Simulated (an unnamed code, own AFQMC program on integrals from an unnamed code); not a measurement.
# ScNH2 (singlet): AFQMC on the coupled-cluster ladder at distance Sc1–N2 = 2.613 Å, def2-SVP, part 2 of 2

unnamed code, Gaussian basis, and an in-house AFQMC program on its integrals; all values are calculated; def2-SVP, frozen cores. Earlier steps stand in the parts before.

### 12 UHF

in.yaml

```yaml
crystal:
  periodic: [false, false, false]
  atoms:
    - {symbol: Sc, position_ang: [0.000000, 0.000000, 0.705886]}
    - {symbol: N, position_ang: [0.000000, 0.000000, -1.907114]}
    - {symbol: H, position_ang: [0.000000, 0.827858, -2.490919]}
    - {symbol: H, position_ang: [0.000000, -0.827858, -2.490919]}
basis:
  gaussian: {orbitals: def2-SVP}
magnetization: {spin_polarized: true, initial_magnetization: 0}
hamiltonian: {xc: hf}
output: {orbitals: {seedname: orbitals}}
```

Command:

```sh
$ dft run in.yaml --threads 1 --pin off --events-out ev --progress --plain --max-ram 1382MiB
```

Standard output, cut to the lines that bear on the results:

```text
Functional definition: HF
  name "HF"
  cite "Fock, Z. Phys. 61, 126 (1930) doi:10.1007/BF01340294"
  parent pbe
[...]
598 factors; integrals over basis functions are off by at most 4.8e-4 eV
[...]
mean field -22182.01117379 eV, -815.1738751298 hartree, gradient 9.8e-6 eV, S^2 1.002681; 14 other end points of the search recorded, 0 dependent functions left out
reference -22182.01117379 eV, -815.1738751298 hartree; 15, 15 occupied and 40, 40 virtual orbitals, 598 factors
Total energy: -22182.01117379 eV, -815.1738751298 hartree
```

It took 4.7 s on 1 thread of Intel Xeon 6975P-C (Granite Rapids), shared host.

From the report: ⟨S²⟩ of the determinant 1.003 (pure singlet: 0.00). The determinant of HF (⟨S²⟩ 1.00) is far from a pure spin state, so its energy mixes those of several spin states; that is harmless only where they are near-degenerate.

### 13 CCSD(T) on UHF

in.yaml, as its differences from that of step 12:

```diff
@@ -10,3 +10,2 @@
 magnetization: {spin_polarized: true, initial_magnetization: 0}
-hamiltonian: {xc: hf}
-output: {orbitals: {seedname: orbitals}}
+correlation: {method: ccsd_t, electrons: outside_noble_gas, hamiltonian_folder: ham}
```

Launched as before.

Standard output, cut to the lines that bear on the results:

```text
Functional definition: HF
  name "HF"
  cite "Fock, Z. Phys. 61, 126 (1930) doi:10.1007/BF01340294"
  parent pbe
[...]
598 factors; integrals over basis functions are off by at most 4.8e-4 eV
[...]
mean field -22182.01117379 eV, -815.1738751298 hartree, gradient 2.7e-10 eV, S^2 1.002681; 57 other end points of the search recorded, 0 dependent functions left out
determinant -22182.01117379 eV, -815.1738751298 hartree, with singles and doubles -22187.84066588 eV, -815.3881050126 hartree
determinant -22182.00995407 eV, -815.1738303057 hartree, with singles and doubles -22187.83775175 eV, -815.3879979203 hartree
determinant -22181.68158289 eV, -815.1617628874 hartree, with singles and doubles -22187.57400449 eV, -815.3783053870 hartree
determinant -22181.57408565 eV, -815.1578124368 hartree, with singles and doubles -22187.10686095 eV, -815.3611381787 hartree
[...]
determinant -22180.80535901 eV, -815.1295622537 hartree, with singles and doubles -22187.64970656 eV, -815.3810873869 hartree
determinant -22180.76799801 eV, -815.1281892622 hartree, with singles and doubles -22187.74207313 eV, -815.3844817959 hartree
10 core orbitals not correlated: weight in the atoms' cores, before any rotation towards them, 1.000 or more for the frozen orbitals, at most 0.000 for the correlated occupied ones
reference -22182.01117379 eV, -815.1738751298 hartree; 5, 5 occupied and 40, 40 virtual orbitals, 598 factors
second order -5.40324544 eV of doubles, -0.00000000 eV of singles
cycle   1  -5.87314653 eV  change   -1.6e-6 eV  update   8.0e-6
[...]
cycle   7  -5.87316328 eV  change   -2.1e-6 eV  update   3.2e-6
perturbative correction -0.17955479 eV, -0.0065985167 hartree
WARN: the results are in doubt because among natural orbitals full CI differs from the method by +0.387 eV
Total energy: -22188.06389186 eV, -815.3963084160 hartree
In doubt: among natural orbitals full CI differs from the method by +0.387 eV
```

It took 40 s on 1 thread of Intel Xeon 6975P-C (Granite Rapids), shared host.

From the report: ⟨S²⟩ of the determinant 1.003 (pure singlet: 0.00); correlation -6.0527 eV; T1 0.028; largest double amplitude 0.28. The determinant of CCSD(T) (⟨S²⟩ 1.00) is far from a pure spin state, so its energy mixes those of several spin states; high orders of coupled cluster remove much of that, low ones don't. The program marks this result as in doubt; its last lines say why.

This run also writes the integrals to the folder ham.

### 14 CCSDT(Q) on UHF

in.yaml, as its differences from that of step 13:

```diff
@@ -10,2 +10,2 @@
 magnetization: {spin_polarized: true, initial_magnetization: 0}
-correlation: {method: ccsd_t, electrons: outside_noble_gas, hamiltonian_folder: ham}
+correlation: {method: ccsdt_q, electrons: outside_noble_gas}
```

The command is unchanged.

Standard output, cut to the lines that bear on the results:

```text
Functional definition: HF
  name "HF"
  cite "Fock, Z. Phys. 61, 126 (1930) doi:10.1007/BF01340294"
  parent pbe
[...]
1061 factors; integrals over basis functions are off by at most 1.3e-7 eV
[...]
mean field -22182.01120804 eV, -815.1738763882 hartree, gradient 2.0e-10 eV, S^2 1.002681; 57 other end points of the search recorded, 0 dependent functions left out
determinant -22182.01120804 eV, -815.1738763882 hartree, with singles and doubles -22187.84070176 eV, -815.3881063310 hartree
determinant -22182.00998810 eV, -815.1738315563 hartree, with singles and doubles -22187.83778788 eV, -815.3879992481 hartree
determinant -22181.68162184 eV, -815.1617643189 hartree, with singles and doubles -22187.57404489 eV, -815.3783068718 hartree
determinant -22181.57412200 eV, -815.1578137727 hartree, with singles and doubles -22187.10682070 eV, -815.3611366997 hartree
[...]
determinant -22180.80538005 eV, -815.1295630270 hartree, with singles and doubles -22187.64976269 eV, -815.3810894497 hartree
determinant -22180.54279365 eV, -815.1199131549 hartree, with singles and doubles -22187.54140598 eV, -815.3771074142 hartree
10 core orbitals not correlated: weight in the atoms' cores, before any rotation towards them, 1.000 or more for the frozen orbitals, at most 0.000 for the correlated occupied ones
reference -22182.01120804 eV, -815.1738763882 hartree; 5, 5 occupied and 40, 40 virtual orbitals, 1061 factors
second order -5.40325968 eV of doubles, -0.00000000 eV of singles
cycle   1  -5.57538949 eV  change   -1.7e-1 eV  update   8.0e-2
[...]
cycle   2  -6.08950603 eV  change   -9.0e-8 eV  update   1.1e-6
perturbative correction -0.02884326 eV, -0.0010599703 hartree
WARN: the results are in doubt because among natural orbitals full CI differs from the method by +0.409 eV
Total energy: -22188.12955733 eV, -815.3987215774 hartree
In doubt: among natural orbitals full CI differs from the method by +0.409 eV
```

Run time: 2.7 min. Hardware: 1 thread of Intel Xeon 6975P-C (Granite Rapids), shared host; peak memory 0.68 GiB.

From the report: ⟨S²⟩ of the determinant 1.003 (pure singlet: 0.00); correlation -6.1183 eV; T1 0.035; largest double amplitude 0.47. The determinant of CCSDT(Q) (⟨S²⟩ 1.00) is far from a pure spin state, so its energy mixes those of several spin states; high orders of coupled cluster remove much of that, low ones don't. The program marks this result as in doubt; its last lines say why.

### 15 Phaseless AFQMC, CISD trial on UHF

It reads the integrals that the CCSD(T) run on this determinant wrote.

Command:

```sh
$ afqmc ham --method phaseless --trial cisd --walkers 60 --populations 1 --least-time 40 --time-step 0.005 --steps-per-block 50 --equilibration-blocks 40 --max-blocks 300 --target-error 0.00076 --factor-cut 1e-05 --start spin_pure --seed 264 --release-times 0.24,0.6,1.2,2,3,4.2 --release-step 0.04 --release-every 4 --taylor-order 6
```

Standard output:

```text
orbitals 45  electrons 5 5  factors 365 of 598
reference energy -815.17387513 Eh
CCSD correlation -0.21583440 Eh in 43 cycles, weight of the determinant in the CISD state 0.8210
energy of the start -815.478314 Eh
 block  time / (1/Eh)  mean weight  energy / Eh
     1     0.250  1.0014  -815.421033
     2     0.500  1.0010  -815.411137
     3     0.750  0.9986  -815.403371
     4     1.000  1.0017  -815.399572
     5     1.250  0.9997  -815.398628
     6     1.500  0.9967  -815.396212
     7     1.750  1.0005  -815.397351
     8     2.000  0.9986  -815.393693
     9     2.250  1.0000  -815.395119
    10     2.500  0.9990  -815.388146
    17     4.250  0.9982  -815.396898
    25     6.250  1.0007  -815.391220
    33     8.250  1.0010  -815.395920
    41    10.250  1.0014  -815.393196
    49    12.250  0.9970  -815.382941
    57    14.250  1.0003  -815.388178
    65    16.250  0.9999  -815.392899
    73    18.250  1.0023  -815.396911
    81    20.250  1.0001  -815.386753
    89    22.250  0.9973  -815.380509
    97    24.250  1.0015  -815.398740
   105    26.250  0.9994  -815.377268
   113    28.250  1.0008  -815.386265
   121    30.250  0.9993  -815.400034
   129    32.250  0.9999  -815.387000
   137    34.250  1.0013  -815.385869
   145    36.250  0.9997  -815.389445
   153    38.250  0.9974  -815.391362
   161    40.250  1.0032  -815.386366
   169    42.250  1.0019  -815.395958
   177    44.250  1.0014  -815.385729
   185    46.250  0.9962  -815.374505
   193    48.250  1.0013  -815.387530
   201    50.250  0.9977  -815.386257
   209    52.250  0.9971  -815.375262
   217    54.250  1.0031  -815.392841
   225    56.250  1.0029  -815.394382
   233    58.250  1.0029  -815.398804
   241    60.250  0.9983  -815.388475
   249    62.250  1.0003  -815.377534
   257    64.250  1.0020  -815.384324
   265    66.250  1.0009  -815.385192
   273    68.250  0.9986  -815.399581
   281    70.250  0.9995  -815.372957
   289    72.250  1.0015  -815.384904
   297    74.250  1.0051  -815.389383
   305    76.250  1.0008  -815.381743
   313    78.250  1.0014  -815.403851
   321    80.250  0.9996  -815.397059
   329    82.250  0.9981  -815.384302
   337    84.250  1.0004  -815.395655
blocks merged  error / Eh  count
     1  0.000644  300
     2  0.000715  150
     4  0.000786  75
     8  0.000940  37
    16  0.001051  18
    32  0.001158  9
released: time / (1/Eh)  energy / Eh  error  mean overlap
  0.24  -815.391016  0.001345  0.9875
  0.60  -815.394020  0.001749  0.9907
  1.20  -815.390625  0.002147  0.9794
  2.00  -815.389762  0.003431  0.9448
  3.00  -815.391756  0.005350  0.9557
  4.20  -815.404891  0.009321  0.9081
energy -815.391739 +/- 0.001051 Eh
```

Energy -22187.9395 ± 0.0286 eV. Caveats: constraint bias not in the error; large difference.

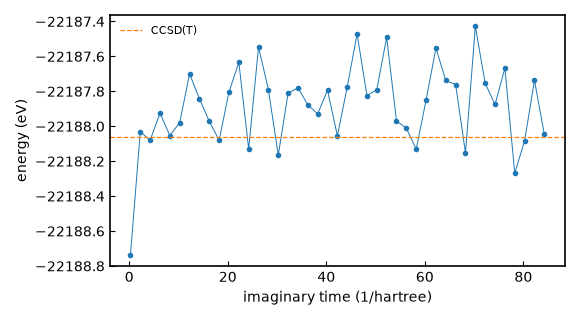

Block energies along the walk.

### 16 Phaseless AFQMC, single-determinant trial on UHF

It reads the integrals that the CCSD(T) run on this determinant wrote.

Command:

```sh
$ afqmc ham --method phaseless --trial hf --walkers 120 --populations 1 --least-time 40 --time-step 0.005 --steps-per-block 20 --equilibration-blocks 160 --max-blocks 600 --target-error 0.00228 --factor-cut 1e-05 --start spin_pure --seed 1034 --taylor-order 6
```

Standard output:

```text
orbitals 45  electrons 5 5  factors 365 of 598
reference energy -815.17387513 Eh
CCSD correlation -0.21583440 Eh in 43 cycles, weight of the determinant in the CISD state 0.8210
energy of the start -815.167011 Eh
 block  time / (1/Eh)  mean weight  energy / Eh
     1     0.100  1.0008  -815.216620
     2     0.200  1.0029  -815.266623
     3     0.300  1.0023  -815.299139
     4     0.400  1.0003  -815.329820
     5     0.500  1.0003  -815.349696
     6     0.600  1.0002  -815.359105
     7     0.700  0.9996  -815.349652
     8     0.800  1.0020  -815.358143
     9     0.900  1.0010  -815.345626
    10     1.000  0.9997  -815.362153
    20     2.000  1.0015  -815.344132
    39     3.900  1.0009  -815.399289
    58     5.800  1.0005  -815.405153
    77     7.700  1.0014  -815.410891
    96     9.600  0.9995  -815.393612
   115    11.500  1.0000  -815.392434
   134    13.400  0.9991  -815.378798
   153    15.300  0.9999  -815.380371
   172    17.200  1.0014  -815.395523
   191    19.100  0.9998  -815.439976
   210    21.000  1.0008  -815.358246
   229    22.900  0.9970  -815.431908
   248    24.800  1.0021  -815.434127
   267    26.700  0.9992  -815.395341
   286    28.600  1.0006  -815.406753
   305    30.500  1.0018  -815.385744
   324    32.400  0.9969  -815.352670
   343    34.300  1.0004  -815.355689
   362    36.200  0.9985  -815.378017
   381    38.100  0.9994  -815.406636
   400    40.000  1.0013  -815.459470
   419    41.900  1.0020  -815.388141
   438    43.800  0.9984  -815.408690
   457    45.700  0.9990  -815.385393
   476    47.600  1.0025  -815.404646
   495    49.500  1.0012  -815.437618
   514    51.400  0.9993  -815.398374
   533    53.300  1.0007  -815.386680
   552    55.200  1.0035  -815.401115
   571    57.100  1.0003  -815.438777
   590    59.000  1.0015  -815.384963
   609    60.900  1.0008  -815.412147
   628    62.800  1.0000  -815.379776
   647    64.700  0.9988  -815.389919
   666    66.600  1.0020  -815.391271
   685    68.500  0.9970  -815.417272
   704    70.400  0.9993  -815.396460
   723    72.300  0.9998  -815.334754
   742    74.200  0.9977  -815.414928
blocks merged  error / Eh  count
     1  0.001055  600
     2  0.001404  300
     4  0.001812  150
     8  0.002105  75
    16  0.002518  37
    32  0.002623  18
    64  0.002334  9
energy -815.391219 +/- 0.002623 Eh
```

Energy -22187.9254 ± 0.0714 eV. Caveats: constraint bias not in the error; large difference.

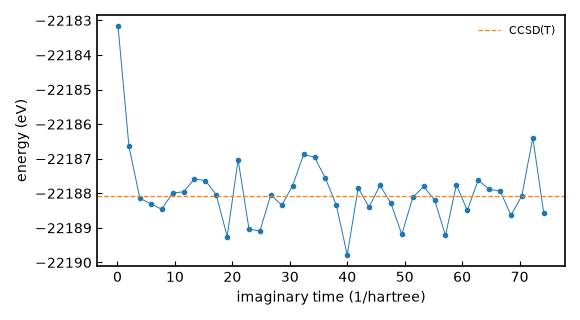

Block energies along the walk.

### 17 AFQMC on the ladder

On the RHF determinant, counted from CCSDT(Q) (a yardstick, not exact):

```csv
level,energy (eV),from CCSDT(Q) (kJ/mol),statistical error (kJ/mol)
HF,-22180.8054,+708.1,
MP2,-22186.8836,+121.7,
CCSD,-22187.6497,+47.8,
CCSD(T),-22187.9556,+18.2,
CCSDT(Q),-22188.1447,0.0,
"Phaseless AFQMC, CISD trial, step 0.005, 60 walkers",-22188.0760,+6.6,5.0
"Phaseless AFQMC, single-determinant trial, step 0.005, 120 walkers",-22188.4549,-29.9,11.1
```

On the UHF determinant, counted from CCSDT(Q) (a yardstick, not exact):

```csv
level,energy (eV),from CCSDT(Q) (kJ/mol),statistical error (kJ/mol)
HF,-22182.0112,+590.3,
MP2,-22187.4144,+69.0,
CCSD,-22187.8843,+23.7,
CCSD(T),-22188.0639,+6.3,
CCSDT(Q),-22188.1296,0.0,
"Phaseless AFQMC, CISD trial, step 0.005, 60 walkers",-22187.9395,+18.3,2.8
"Phaseless AFQMC, single-determinant trial, step 0.005, 120 walkers",-22187.9254,+19.7,6.9
```

The functionals' totals stand on their own zeros and serve differences with other points: PBE -22207.717 eV; r2SCAN -22213.776 eV; PBE0 -22208.505 eV; B3LYP -22216.078 eV; wB97M-V -22213.518 eV; B2PLYP -22207.615 eV.

### 18 Summary of results

This closing draws on all 2 parts.

| quantity | value |
| --- | --- |
| CCSD(T) on RHF from CCSDT(Q) | +18.2 kJ/mol |
| Phaseless AFQMC, CISD trial on RHF from CCSDT(Q) | +6.6 ± 5.0 kJ/mol |
| Phaseless AFQMC, single-determinant trial on RHF from CCSDT(Q) | -29.9 ± 11.1 kJ/mol |
| CCSD(T) on UHF from CCSDT(Q) | +6.3 kJ/mol |
| Phaseless AFQMC, CISD trial on UHF from CCSDT(Q) | +18.3 ± 2.8 kJ/mol |
| Phaseless AFQMC, single-determinant trial on UHF from CCSDT(Q) | +19.7 ± 6.9 kJ/mol |

**Reading.** On RHF the phaseless walk with the CISD trial lies +6.6 kJ/mol from CCSDT(Q), within three error bars. On UHF the phaseless walk with the CISD trial lies +18.3 kJ/mol from CCSDT(Q), 7 times its error bar. Error bars are statistical and leave out the constraint, the time step and what remains of the start.
